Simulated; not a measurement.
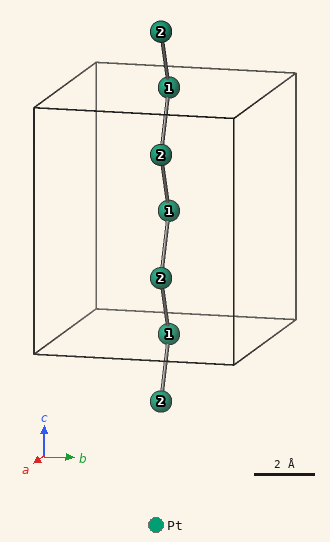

The structure (ball-and-stick view of the 2 repeat of the cell, with the vacuum cut short, seen slightly off an axis; bonded neighbours outside the cell are drawn too; atoms are numbered from 1 in the order of the input). Near neighbours in the crystal (not all of them lie inside the picture): Pt has 2 Pt at 2.35 Å.

Run report: Pt, single-point calculation

System: Pt (2 atoms in the cell).
Method: DFT, PBE, plane waves, PAW, spin-polarised.

The structure derives from an entry of the Crystallography Open Database. Figures and captions count atoms from 1; the log counts them from 0 in places.

What the program printed
```
Engine: dft, x86_64-unknown-linux-gnu
Pseudopotentials: kind: paw
Pseudopotential: Pt, paw, valence charge 18, recommended cutoff 420 eV (normal), Pt.paw
Functional definition: PBE
  parameter kappa = 0.804
  parameter beta = 0.06672455060314922
  exchange = pbe_x(kappa = kappa, mu = beta*pi^2/3)
  correlation = pbe_c(beta = beta)
Crystal: 2 atoms, lattice volume = 399.173 Å³
Basis set: ecut = 700 eV, 16769 PW (Γ), exchange–correlation on 180×162×80 points (8 copies of the dense FFT grid, shifted against one another)
Bands: 24, of which v1, the nominal top of the filled ones, is band 18 counted from 1 (17 counted from 0)
Symmetry: 8 space group operations
Space group: Pmma (ITA 51), of the structure as read, at distance tolerance 7.4e-5 Å
Magnetic group: BNS 51.289 (UNI 387), of the structure as read, at distance tolerance 7.4e-5 Å
k-points: 8 of 14
Non-local potential: Pt, projectors of the file, l = 0: 3, l = 1: 2, l = 2: 2, l = 3: 1
PAW form: soft (Blöchl's): semilocal exchange-correlation on the pseudo side does not see the compensation charge
PAW one-centre angular grid: Pt, 590 points (default); XC on 64 Gauss nodes
Initial density: superposition of atomic densities (neutral atoms: chi_scale 0, normalization atom)
Starting moments: Σ|m| = 3 μB on 2 of 2 sites
Initial wavefunctions: pseudopotential atomic-orbital guess
Functional: x = pbe(κ = 0.804, μ = 0.2195149727645171), c = pbe(β = 0.06672455060314922)
SCF iter   1: F=—  HF=-25041.190606 eV  |F-HF|=—  |Δ(HF+E_count)|=         —  Δρ=1.55e-2 (↑1.55e-2 ↓1.35e-2)  dr2=1.68e0  dr2_m=3.09e-1  M=1.196 μB ∫|m|=1.203 μB  β_m=0.30  ethr=3.10e-3  ⟨swp⟩=6.1  Hψ=1826  notcnv=0
Mixer restart at iter 1: flushing history
preconditioner: auto → Resta (q_TF=auto, 1.827 Å⁻¹)  ε∞=2.8  [insulator: Δε(μ)=0.100 eV  Ē_g=6.195 eV  σ=0.050 eV  W_gap=0.71  n_scr=38 (ndim 8)  ℏωp=8.3 eV  f_vac=0.782  D(μ)=3.22/eV (n_scr^D=8)  ε∞_Penn≈2.8  vacuum switching on, ρ_ref=2.8e-3 e/Å³]
spin=Collinear: Resta preconditioning applied to the charge; magnetization (m = ρ↑ − ρ↓) channel mixes plain (no charge-response kernel on spin).
SCF iter   2: F=—  HF=-25041.193838 eV  |F-HF|=—  |Δ(HF+E_count)|=   3.23e-3  Δρ=9.49e-3 (↑9.31e-3 ↓9.49e-3)  dr2=5.43e-1  dr2_m=1.47e-1  M=1.195 μB ∫|m|=1.202 μB  β_m=0.51  ethr=3.10e-3  ⟨swp⟩=2.8  Hψ=723  notcnv=0  defer=9
SCF iter   3: F=—  HF=-25041.373616 eV  |F-HF|=—  |Δ(HF+E_count)|=   1.80e-1  Δρ=5.27e-3 (↑5.27e-3 ↓4.64e-3)  dr2=2.75e-2  dr2_m=7.43e-2  M=0.688 μB ∫|m|=0.721 μB  β_m=0.67  ethr=1.51e-3  ⟨swp⟩=2.1  Hψ=608  notcnv=0  defer=22
SCF iter   4: F=—  HF=-25041.397745 eV  |F-HF|=—  |Δ(HF+E_count)|=   2.41e-2  Δρ=2.08e-3 (↑2.08e-3 ↓1.44e-3)  dr2=2.43e-3  dr2_m=1.06e-2  M=0.549 μB ∫|m|=0.593 μB  β_m=0.81  ethr=7.64e-5  ⟨swp⟩=2.8  Hψ=834  notcnv=0  defer=23
SCF iter   5: F=—  HF=-25041.400154 eV  |F-HF|=—  |Δ(HF+E_count)|=   2.41e-3  Δρ=1.67e-3 (↑1.67e-3 ↓1.37e-3)  dr2=1.01e-3  dr2_m=8.10e-3  M=0.431 μB ∫|m|=0.470 μB  β_m=0.90  ethr=6.74e-6  ⟨swp⟩=2.5  Hψ=652  notcnv=0  defer=23
SCF iter   6: F=—  HF=-25041.402872 eV  |F-HF|=—  |Δ(HF+E_count)|=   2.72e-3  Δρ=6.42e-4 (↑6.42e-4 ↓5.69e-4)  dr2=4.13e-5  dr2_m=1.32e-3  M=0.254 μB ∫|m|=0.276 μB  β_m=0.95  ethr=2.81e-6  ⟨swp⟩=2.5  Hψ=696  notcnv=0  defer=23
SCF iter   7: F=—  HF=-25041.403830 eV  |F-HF|=—  |Δ(HF+E_count)|=   9.58e-4  Δρ=4.48e-4 (↑3.71e-4 ↓4.48e-4)  dr2=1.21e-4  dr2_m=5.31e-4  M=0.062 μB ∫|m|=0.070 μB  β_m=0.98  ethr=1.15e-7  ⟨swp⟩=3.9  Hψ=1035  notcnv=0  defer=23
SCF iter   8: F=—  HF=-25041.403831 eV  |F-HF|=—  |Δ(HF+E_count)|=   3.04e-7  Δρ=4.99e-4 (↑4.99e-4 ↓3.70e-4)  dr2=1.60e-4  dr2_m=5.81e-4  M=-0.060 μB ∫|m|=0.066 μB  β_m=0.99  ethr=1.15e-7  ⟨swp⟩=3.8  Hψ=979  notcnv=0  defer=23
SCF iter   9: F=—  HF=-25041.404063 eV  |F-HF|=—  |Δ(HF+E_count)|=   2.32e-4  Δρ=1.70e-4 (↑1.70e-4 ↓1.45e-4)  dr2=1.69e-5  dr2_m=7.69e-5  M=0.018 μB ∫|m|=0.020 μB  β_m=0.84  ethr=1.15e-7  ⟨swp⟩=3.2  Hψ=899  notcnv=0  defer=21
SCF iter  10: F=—  HF=-25041.404067 eV  |F-HF|=—  |Δ(HF+E_count)|=   4.40e-6  Δρ=7.85e-5 (↑7.85e-5 ↓6.20e-5)  dr2=5.77e-6  dr2_m=1.32e-5  M=0.007 μB ∫|m|=0.008 μB  β_m=0.92  ethr=4.70e-8  ⟨swp⟩=2.1  Hψ=664  notcnv=0  defer=20
SCF iter  11: F=—  HF=-25041.404072 eV  |F-HF|=—  |Δ(HF+E_count)|=   4.60e-6  Δρ=2.40e-5 (↑2.40e-5 ↓1.69e-5)  dr2=1.16e-6  dr2_m=6.33e-7  M=0.002 μB ∫|m|=0.002 μB  β_m=0.96  ethr=1.60e-8  ⟨swp⟩=2.0  Hψ=656  notcnv=0  defer=20
SCF iter  12: F=—  HF=-25041.404073 eV  |F-HF|=—  |Δ(HF+E_count)|=   8.23e-7  Δρ=6.86e-6 (↑6.86e-6 ↓5.31e-6)  dr2=7.67e-8  dr2_m=7.43e-8  M=0.001 μB ∫|m|=0.001 μB  β_m=0.87  ethr=3.22e-9  ⟨swp⟩=2.3  Hψ=633  notcnv=0  defer=20
SCF iter  13: F=—  HF=-25041.404073 eV  |F-HF|=—  |Δ(HF+E_count)|=   5.09e-8  Δρ=3.05e-6 (↑3.05e-6 ↓2.27e-6)  dr2=4.63e-9  dr2_m=2.33e-8  M=0.000 μB ∫|m|=0.000 μB  β_m=0.79  ethr=2.13e-10  ⟨swp⟩=2.4  Hψ=635  notcnv=0  defer=20
SCF iter  14: F=—  HF=-25041.404073 eV  |F-HF|=—  |Δ(HF+E_count)|=   5.47e-9  Δρ=4.50e-7 (↑4.50e-7 ↓4.45e-7)  dr2=1.48e-11  dr2_m=7.30e-10  M=-0.000 μB ∫|m|=0.000 μB  β_m=0.82  ethr=1.29e-11  ⟨swp⟩=2.6  Hψ=697  notcnv=0  defer=20
SCF iter  15: F=—  HF=-25041.404073 eV  |F-HF|=—  |Δ(HF+E_count)|=  1.09e-11  Δρ=4.16e-8 (↑4.16e-8 ↓3.55e-8)  dr2=1.44e-12  dr2_m=5.17e-12  M=-0.000 μB ∫|m|=0.000 μB  β_m=0.86  ethr=1.00e-12  ⟨swp⟩=2.0  Hψ=640  notcnv=0  defer=20
SCF iter  16: F=-25041.404073 eV  HF=-25041.404073 eV  |F-HF|=7.28e-12  |Δ(HF+E_count)|=  1.46e-11  Δρ=3.38e-9 (↑3.19e-9 ↓3.38e-9)  dr2=3.93e-14  dr2_m=2.49e-14  M=0.000 μB ∫|m|=0.000 μB  ethr=1.00e-12  ⟨swp⟩=8.4  Hψ=1185  notcnv=0
SCF 1 converged in 16 iterations: F = -25041.404073 eV  dr2 = 3.93e-14
  greatest PAW one-centre occupation: 1.000 electrons in one spin orbital (limit 2), on the Pt atom at site 1 (counted from 0), in its partial waves of l = 0
```

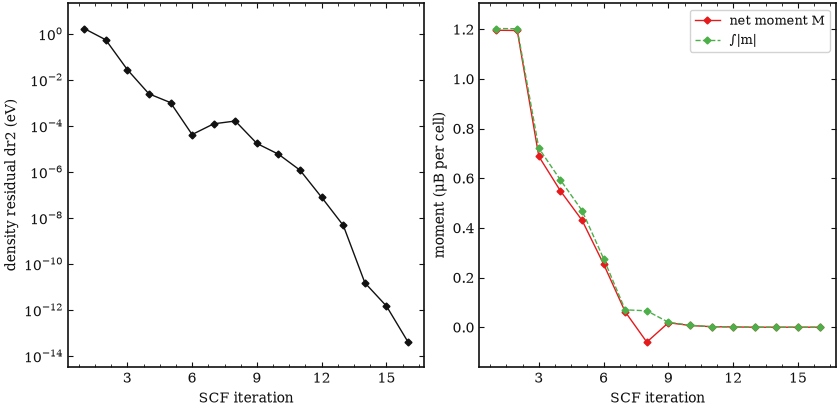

Convergence of the self-consistent field: density residual dr2 and magnetic moment against the SCF iteration. The residual comes down, with one marked jump up, by a factor of about 3, at step 7. The net moment goes from 1.2 to 0.0 μB per cell, and ∫|m| falls to zero.

```
WARN: the starting moments were not kept: the SCF closed with an absolute magnetisation of 3.8e-7 μB, where they sum to 3 μB in size (2 sites). That is at most 0.1 of that sum. Measured as dr2_m measures the in/out step, that magnetisation stands 2.0e-14 eV from none, at or under the dr2_threshold of 1.0e-7 eV: it is no larger than a step whose dr2_m would equal this threshold. The system may hold no moment; this SCF shows only that its start led to no more than that. To try another start: raise the starting moments (crystal.atoms[].spin, magnetization.per_species, magnetization.initial_magnetization, or on a non-collinear deck that types none of these the spinor_matrix: blocks that start its atoms; where the total moment is fixed, keep their sum and leave initial_magnetization as it is; typed ones take the place of any that the run laid by itself, positive ones on a crystal's lanthanoids without a Hubbard term where scf.initial_density.shell_occupations: [] is typed) or, if the notice of its spin-set hold's release reads "site moments contracting" or "site moments show no strong build", lengthen the hold (scf.mixing.spin_hold: { on: { confirm: 4 } }). Each may lead to a state that holds a moment. A second SCF, from the converged charge density, with the starting moments and any scf.initial_density.shell_occupations laid on it anew, would have followed, and was not run: the deck does not ask for one (magnetization.retry_lost_moments is false, the default). To let it run, set magnetization.retry_lost_moments: true and run the deck again, where that key's refused combinations let it; where memory then withholds it, that run's warning says so.
SCF converged after 16 iterations
Magnetization: 0.0000 μB (18.0000 up, 18.0000 down)
Absolute magnetization: 0.0000 μB (∫|ρ↑−ρ↓|, with the PAW one-centre terms)
Spin contamination: 0.0000 ħ² per cell (⟨S²⟩ above its minimum at these occupations)
Per-site moments (μB) at R_I (Å): [(9.344285117138529e-8, 0.971421843783802), (9.344285126084392e-8, 0.971421843783802)]
Free energy (F): -25041.404073 eV
Harris-Foulkes:  -25041.404073 eV  (|F-HF|=7.28e-12)
Internal energy: -25041.400700 eV  (E = F + TS)
E sigma→0 (E₀):  -25041.402387 eV
Entropy (-TS):   -0.003373 eV (-1.686 meV/atom)
Fermi energy:    -3.509654 eV
--- Per-component energies (eV) ---
  E_band       = -1182.786987
  E_kinetic    = 1272.837047
  E_local      = -12877.234615  (includes V_loc(G=0)·N_el)
  E_nonlocal   = 403.232925
  E_hartree    = 5599.965299
  E_xc         = -518.651728
  E_vxc        = -598.363843  (∫ρ·V_xc dr)
  E_paw        = -18910.677787  (= ΣΔE_a)
  E_vpaw       = -583.189191  (= ΣTr[D̂ρ^β])
  E_aug_tail   = 0.000093  (compensation charges beyond the density's cutoff)
  E_ewald      = -10.871935
  E_smearing   = -0.003373  (= −TS)
  E_closure    = -0.000000  (closes the sum)
  Σ components = -25041.404073   (vs F -25041.404073, Δ=0.00e0)
--- Forces (eV/Å), atoms counted from 1 ---
  atom   1  Pt     0.00867245     0.00000000    -0.00000000
  atom   2  Pt    -0.00867245    -0.00000000     0.00000000
  max |Σ_I F_I| component: 1.73e-18 eV/Å
--- Stress (GPa, compression-positive) ---
       -0.006756      -0.000000      -0.000000
       -0.000000      -0.005486      -0.000000
       -0.000000      -0.000000       0.012194
  P = ⅓ Tr σ = -0.0000 GPa (-0.000 kbar)
--- Band table (eV; the first three rows and the last of 16) ---
  k-point 0 ↑: bands = ["-101.1786", "-101.0745", "-56.4115", "-55.3980", "-55.2908", "-55.1583", "-54.9779", "-54.8389", "-8.8535", "-7.1344", "-6.5843", "-6.4811", "-5.2641", "-5.2289", "-4.9759", "-4.9141", "-4.5592", "-3.7894", "-3.3161", "-1.3350", "-0.1823", "1.5277", "2.5680", "3.2427"]
  k-point 1 ↑: bands = ["-101.1773", "-101.0758", "-56.4020", "-55.4376", "-55.2623", "-55.1568", "-54.9762", "-54.8407", "-8.8369", "-7.1219", "-6.9674", "-6.0870", "-5.3717", "-5.2083", "-5.0279", "-4.8864", "-4.4027", "-3.8007", "-3.3343", "-1.2819", "-0.0981", "1.5654", "2.6068", "2.7632"]
  k-point 2 ↑: bands = ["-101.1735", "-101.0797", "-56.3740", "-55.5144", "-55.2185", "-55.1525", "-54.9711", "-54.8459", "-8.7934", "-7.3642", "-7.0836", "-5.6659", "-5.5317", "-5.1740", "-5.1519", "-4.8059", "-4.0887", "-3.8324", "-3.3847", "-1.1229", "0.1403", "1.6782", "1.8352", "2.7223"]
  k-point 7 ↓: bands = ["-101.1267", "-101.1267", "-56.0087", "-56.0087", "-55.1229", "-55.1229", "-54.9087", "-54.9087", "-8.5200", "-8.5200", "-6.4032", "-6.4032", "-5.0501", "-5.0501", "-4.2682", "-4.2682", "-3.9825", "-3.9825", "-2.4749", "-2.4749", "1.5744", "1.5744", "2.6555", "2.6555"]
```

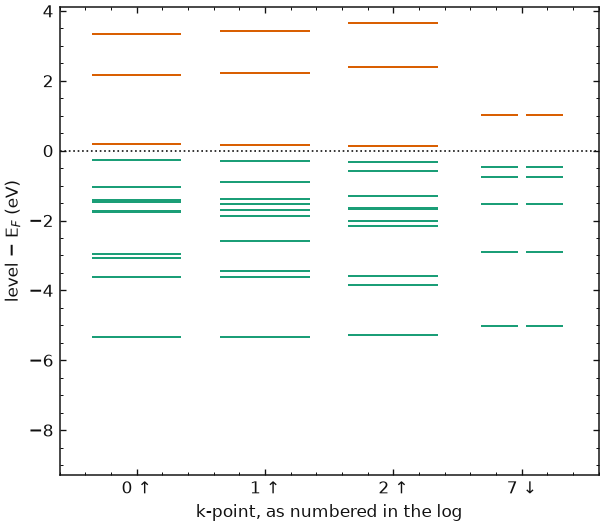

Kohn–Sham levels near the Fermi level (dotted) at the few k-points that the log prints; levels within 0.02 eV of each other stand side by side. Among these points the highest filled and lowest empty levels are 0.40 eV apart; the gap on the full mesh, 0.10 eV, has an edge at a point that isn't printed.

The run was set up as follows.

Input
```yaml
crystal:
  lattice:
    - [10.1, 0.0, 0.0]
    - [0.0, 9.3, 0.0]
    - [0.0, 0.0, 4.2496860321]
  atoms:
    - { symbol: Pt, position: [0.4497362999, 0.5, 0.0], spin: 1.5 }
    - { symbol: Pt, position: [0.5502637001, 0.5, 0.5], spin: 1.5 }
basis:
  ecutwfc: "700 eV"
kpoints:
  mp_grid: { grid: [1, 1, 14] }
hamiltonian:
  xc: pbe
scf:
  occupations: { method: gaussian, width: 0.05 }
output:
  forces: true
  eigenvalues: true
  stress: true
magnetization:
  spin_polarized: true
```

Run as:
```bash
dft run input.yaml --threads 2 --pin off --max-ram 5120MiB --backend cpu --events-out ev --progress --plain --runs-dir out
```

Results in brief

```json
{"quantity": "outcome", "value": "converged"}
{"quantity": "electrons treated", "value": "36"}
{"quantity": "free energy", "value": "−25041.4041 eV"}
{"quantity": "Fermi energy", "value": "−3.510 eV"}
{"quantity": "gap on the k-point mesh", "value": "0.10 eV"}
{"quantity": "net moment of the cell", "value": "0.00 μB"}
{"quantity": "integrated absolute moment", "value": "0.00 μB"}
{"quantity": "largest force (length of the vector)", "value": "0.009 eV/Å"}
{"quantity": "hardware", "value": "2 threads of Intel Xeon @ 2.50GHz (Skylake/Cascade Lake), 189 GiB of memory available, shared host"}
{"quantity": "wall time", "value": "77 s (CPU time 90 s)"}
{"quantity": "peak memory", "value": "1.1 GiB"}
```

Settings chosen away from the usual ones: basis.ecutwfc set to 700 eV (from 420). The program warns: some starting moments were not kept. Spin–orbit coupling is left out, which matters for Pt.
